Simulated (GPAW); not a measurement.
# A GW run on NaF (Villiaumite) in GPAW, with inputs changed

A base run on NaF (Villiaumite), then changed inputs.

Calculated with GPAW 26.7.0; PBE and many-body steps on it, plane waves.

The database entry behind the starting cell differs from later determinations by our own check (0.1 to 0.3 % short, probably kX units), so it need not match the best structure at ambient conditions.

**1. Set-up**

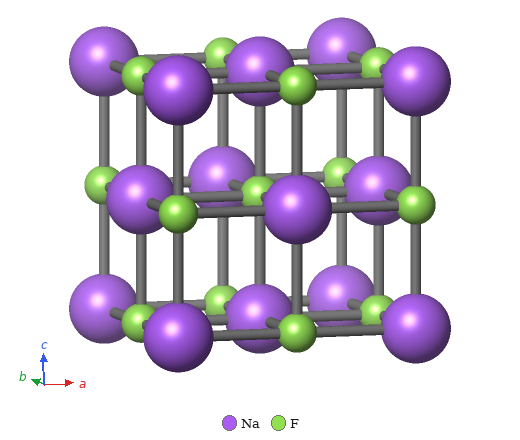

Start, viewed slightly off an axis; sodium purple, fluorine green. This picture shows the conventional cell, with its axes. Some periodic images of atoms are drawn too.

Coordinates:

```xyz
2
Lattice="0.0000 2.3100 2.3100 2.3100 0.0000 2.3100 2.3100 2.3100 0.0000" Properties=species:S:1:pos:R:3 pbc="T T T"
Na    0.0000    0.0000    0.0000
F     2.3100    2.3100    2.3100
```

The cell and positions come from the Crystallography Open Database and are kept as given unless a step says otherwise.

**2. Base**

This step: GPAW 26.7.0; G0W0 on PBE, plane waves, PAW.

Now the one-shot GW correction: screening in the RPA, then the self-energy of the levels asked for.

File run.py:

```python
import json
import numpy as np
from gpaw.mpi import world
from gpaw.response.g0w0 import G0W0

gw = G0W0('full.gpw',
    filename='gw',
    kpts=[0],
    bands=(5, 9),
    ecut=175,
    nbands=129,
    integrate_gamma='WS',
    mpa={'npoles': 4, 'wrange': [0, 40], 'varpi': 20.0, 'eta0': 0.01, 'eta_rest': 1.0, 'alpha': 1})
gw.calculate()
res = {mode: {k: v for k, v in r.items() if k != 'sigma_eskwn'}
       for mode, r in gw.all_results.items()}

if world.rank == 0:
    with open('result.json', 'w') as f:
        json.dump(res, f, default=lambda x: x.tolist())
```

On the command line:

```sh
$ mpirun -n 4 gpaw python run.py
```

Numbers of over 12 decimals in the logs are rounded to 6 here.

What it wrote:

```text
Using integrator: PointIntegrator
FrequencyGridDescriptor(from 0.000+0.010j to 40.000+20.000j eV, 8 points)
Nonperiodic BCs:  [False False False]
Using integrator: PointIntegrator
FrequencyGridDescriptor(from 0.000+0.010j to 40.000+20.000j eV, 8 points)
Nonperiodic BCs:  [False False False]
  ___  _ _ _
 |   || | | |
 | | || | | |
 |__ ||_____|
 |___|

BZ k-points: Symmetries present (total): 48

  [... matrices ...]
216 k-points: 6 x 6 x 6 Monkhorst-Pack grid + [1/12,1/12,1/12]
16 k-points in the irreducible part of the Brillouin zone
       k-points in crystal coordinates                weights
   0:     0.00000000    0.00000000    0.00000000          1/216
   1:     0.16666667    0.16666667    0.00000000          6/216
   2:     0.16666667    0.16666667    0.16666667          8/216
   3:     0.33333333    0.16666667    0.16666667         12/216
   4:     0.33333333    0.33333333   -0.33333333         12/216
   5:     0.33333333    0.33333333    0.00000000          6/216
   6:     0.33333333    0.33333333    0.16666667         24/216
   7:     0.33333333    0.33333333    0.33333333          8/216
   8:     0.50000000    0.33333333   -0.33333333         24/216
   9:     0.50000000    0.33333333   -0.16666667         12/216
          ...
  15:     0.50000000    0.50000000    0.50000000          4/216

Distributing spins, k-points and bands (1 x 1 x 4) over 4 processes
Number of blocks: 1

Quasi particle states:
k-points (IBZ indices): [0]
Band range: (5, 9)
  [... matrices ...]
Computational parameters:
Plane wave cut-off: 175 eV
Number of bands: 129
Coulomb cutoff: None
Broadening: 0.1 eV

fxc modes: GW
Kernel: RPA
Using multipole approximation:
  Number of poles: 4
  Energy range: Re(E[-1]) = 1.470 Hartree
  Imaginary range: Im(E[-1]) = 0.735 Hartree
  Imaginary shift: Im(E[1]) = 0.037 Hartree
  Imaginary Origin shift: Im(E[0])= 0.000 Hartree
Summing all q:

Calculating screened Coulomb potential
No Coulomb truncation
FrequencyGridDescriptor(from 0.000+0.010j to 40.000+20.000j eV, 8 points)
Removing empty qpoint cache files...

Calculating chi0 body with:
    Ground state adapter containing:
    Number of spins: 1
    Number of kpoints: 216
    Number of irreducible kpoints: 16
    Number of completely occupied states: 7
    Number of partially occupied states: 7
    Occupied states memory: 0.8544921875 M / cpu

    Linear response parametrization:
    q_c: [1.3877787807814457e-17, 1.3877787807814457e-17, 1.3877787807814457e-17]
    Number of frequency points: 8
    Planewave cutoff: 175.0
    Number of bands: 129
    Number of planewaves: 137
    Broadening (eta): 1e-06
    comm.size: 4
    kncomm.size: 4
    blockcomm.size: 1

    Memory estimate of potentially large arrays:
        chi0_wGG: 2.291138 M / cpu
Integrating chi0 body.

Symmetries of q_c:
    Direct symmetries (Uq -> q): 48
    Indirect symmetries (TUq -> q): 0
In total 48 allowed symmetries.

  [... matrices ...]
16 groups of equivalent kpoints. 92.592593% reduction.

Integral kind: response function
Integrating chi0 head and wings.

Symmetries of q_c:
    Direct symmetries (Uq -> q): 48
    Indirect symmetries (TUq -> q): 0
In total 48 allowed symmetries.

  [... matrices ...]
16 groups of equivalent kpoints. 92.592593% reduction.

Integral kind: response function wings

Calculating chi0 body with:
    Ground state adapter containing:
    Number of spins: 1
    Number of kpoints: 216
    Number of irreducible kpoints: 16
    Number of completely occupied states: 7
    Number of partially occupied states: 7
[... the further q-points ...]

Results:
f:      Occupation numbers
eps:     KS-eigenvalues [eV]
vxc:     KS vxc [eV]
exx:     Exact exchange [eV]
sigma:   Self-energies [eV]
dsigma:  Self-energy derivatives
Z:       Renormalization factors
qp:      QP-energies [eV]

k-point 0 (0): (0.000, 0.000, 0.000)                GW
band       f     eps     vxc     exx   sigma  dsigma       Z      qp
                                                                   GW
   5   1.000  -1.693 -23.643 -31.320   4.829  -0.268   0.789  -3.940
   6   1.000  -1.693 -23.643 -31.320   4.829  -0.268   0.789  -3.940
   7   0.000   4.685 -10.175  -5.932  -2.634  -0.122   0.891   6.119
   8   0.000  17.389  -7.141  -2.148  -3.185  -0.124   0.890  18.998
```

It took 89 s on 4 MPI ranks of Arm Neoverse V1, shared host; peak memory 1.1 GiB; 6 min of CPU time.

This step gave:

```
G0W0 gap on the points computed              : 10.06 eV
least direct G0W0 gap on the computed points : 10.06 eV
Z at the valence top                         : 0.7887
Z at the conduction bottom                   : 0.8910
starting gap on the mesh                     : 6.378 eV
k of the valence top                         : 0, 0, 0
k of the conduction bottom                   : 0, 0, 0
```

The gap on the mesh goes from 6.38 eV to 10.06 eV, a correction of +3.68 eV.

**3. Number of poles**

Edit run.py of step 2 so:

```diff
@@ -12,3 +12,3 @@
     integrate_gamma='WS',
-    mpa={'npoles': 4, 'wrange': [0, 40], 'varpi': 20.0, 'eta0': 0.01, 'eta_rest': 1.0, 'alpha': 1})
+    mpa={'npoles': 3, 'wrange': [0, 30], 'varpi': 20.0, 'eta0': 0.01, 'eta_rest': 1.0, 'alpha': 1})
 gw.calculate()
```

On the command line:

```sh
$ mpirun -n 4 gpaw python run.py
```

What it wrote:

```text
Using integrator: PointIntegrator
FrequencyGridDescriptor(from 0.000+0.010j to 30.000+20.000j eV, 6 points)
Nonperiodic BCs:  [False False False]
Using integrator: PointIntegrator
FrequencyGridDescriptor(from 0.000+0.010j to 30.000+20.000j eV, 6 points)
Nonperiodic BCs:  [False False False]
  ___  _ _ _
 |   || | | |
 | | || | | |
 |__ ||_____|
 |___|

BZ k-points: Symmetries present (total): 48

  [... matrices ...]
216 k-points: 6 x 6 x 6 Monkhorst-Pack grid + [1/12,1/12,1/12]
16 k-points in the irreducible part of the Brillouin zone
       k-points in crystal coordinates                weights
   0:     0.00000000    0.00000000    0.00000000          1/216
   1:     0.16666667    0.16666667    0.00000000          6/216
   2:     0.16666667    0.16666667    0.16666667          8/216
[...]
9:     0.50000000    0.33333333   -0.16666667         12/216
          ...
  15:     0.50000000    0.50000000    0.50000000          4/216

Distributing spins, k-points and bands (1 x 1 x 4) over 4 processes
Number of blocks: 1

Quasi particle states:
k-points (IBZ indices): [0]
Band range: (5, 9)
  [... matrices ...]
Computational parameters:
Plane wave cut-off: 175 eV
Number of bands: 129
Coulomb cutoff: None
Broadening: 0.1 eV

fxc modes: GW
Kernel: RPA
Using multipole approximation:
  Number of poles: 3
  Energy range: Re(E[-1]) = 1.102 Hartree
  Imaginary range: Im(E[-1]) = 0.735 Hartree
  Imaginary shift: Im(E[1]) = 0.037 Hartree
  Imaginary Origin shift: Im(E[0])= 0.000 Hartree
Summing all q:

Calculating screened Coulomb potential
No Coulomb truncation
FrequencyGridDescriptor(from 0.000+0.010j to 30.000+20.000j eV, 6 points)
Removing empty qpoint cache files...

Calculating chi0 body with:
    Ground state adapter containing:
    Number of spins: 1
    Number of kpoints: 216
    Number of irreducible kpoints: 16
    Number of completely occupied states: 7
    Number of partially occupied states: 7
    Occupied states memory: 0.8544921875 M / cpu

    Linear response parametrization:
    q_c: [1.3877787807814457e-17, 1.3877787807814457e-17, 1.3877787807814457e-17]
    Number of frequency points: 6
    Planewave cutoff: 175.0
    Number of bands: 129
    Number of planewaves: 137
    Broadening (eta): 1e-06
    comm.size: 4
    kncomm.size: 4
    blockcomm.size: 1

    Memory estimate of potentially large arrays:
        chi0_wGG: 1.718353 M / cpu
Integrating chi0 body.

Symmetries of q_c:
    Direct symmetries (Uq -> q): 48
    Indirect symmetries (TUq -> q): 0
In total 48 allowed symmetries.

  [... matrices ...]
16 groups of equivalent kpoints. 92.592593% reduction.

Integral kind: response function
Integrating chi0 head and wings.

Symmetries of q_c:
    Direct symmetries (Uq -> q): 48
    Indirect symmetries (TUq -> q): 0
In total 48 allowed symmetries.

  [... matrices ...]
16 groups of equivalent kpoints. 92.592593% reduction.

Integral kind: response function wings

Calculating chi0 body with:
    Ground state adapter containing:
    Number of spins: 1
    Number of kpoints: 216
    Number of irreducible kpoints: 16
    Number of completely occupied states: 7
    Number of partially occupied states: 7
[... the further q-points ...]

Results:
f:      Occupation numbers
eps:     KS-eigenvalues [eV]
vxc:     KS vxc [eV]
exx:     Exact exchange [eV]
sigma:   Self-energies [eV]
dsigma:  Self-energy derivatives
Z:       Renormalization factors
qp:      QP-energies [eV]

k-point 0 (0): (0.000, 0.000, 0.000)                GW
band       f     eps     vxc     exx   sigma  dsigma       Z      qp
                                                                   GW
   5   1.000  -1.693 -23.643 -31.320   4.674  -0.269   0.788  -4.060
   6   1.000  -1.693 -23.643 -31.320   4.674  -0.269   0.788  -4.060
   7   0.000   4.685 -10.175  -5.932  -2.578  -0.116   0.896   6.177
   8   0.000  17.389  -7.141  -2.148  -3.179  -0.132   0.884  18.992
```

Wall time 79 s (4 MPI ranks); peak memory 1.2 GiB.

Numbers from this step:

```
G0W0 gap on the points computed              : 10.24 eV
least direct G0W0 gap on the computed points : 10.24 eV
Z at the valence top                         : 0.7878
Z at the conduction bottom                   : 0.8961
starting gap on the mesh                     : 6.378 eV
k of the valence top                         : 0, 0, 0
k of the conduction bottom                   : 0, 0, 0
```

Against G0W0 in GPAW (6×6×6 mesh, 129 bands, screening to 175 eV, multipole), the gap moves by +0.178 eV.

**4. Side by side**

Times are wall times on 4 MPI ranks of Arm Neoverse V1, shared host, good to a factor of about two.

```
            run   mesh  bands  screening cutoff (eV)  DFT gap (eV)  gap on the mesh (eV)  direct (eV)  time
           base  6×6×6    129                    175         6.378                10.059       10.059  89 s
number of poles  6×6×6    129                    175         6.378                10.237       10.237  79 s
```

**5. Results**

| Quantity | Value |
| --- | --- |
| base | 10.059 eV |
| number of poles | 10.237 eV |
| known limits | not at the basis limit |

**Reading.** Number of poles: +0.178 eV against base. Bands and cutoff are finite, so the gap is not at the basis limit. The miss can reach some tenths of an eV and take either sign; the mesh is an error of its own. These stock PAW sets were not made for GW. In the G0W0 runs levels were corrected at 1 k point alone, so a gap called «on the mesh» is the least over those, and an edge elsewhere would be missed.

[Paths, hosts, dates, memory and timing lines, banners, echoed tables and standing remarks are left out of the program output.]

[Logs are printed without paths, hosts, clocks, repeated set-up lines and the standing remarks that a program may print on its own settings, such as how far it seeks lower states.]

[Runs of the session that timed out or met a known fault of the program may be left out.]

[Hosts, paths, dates, database ids (printed as entryN), source tags and the programs' standing remarks are cut or masked in the printed files.]
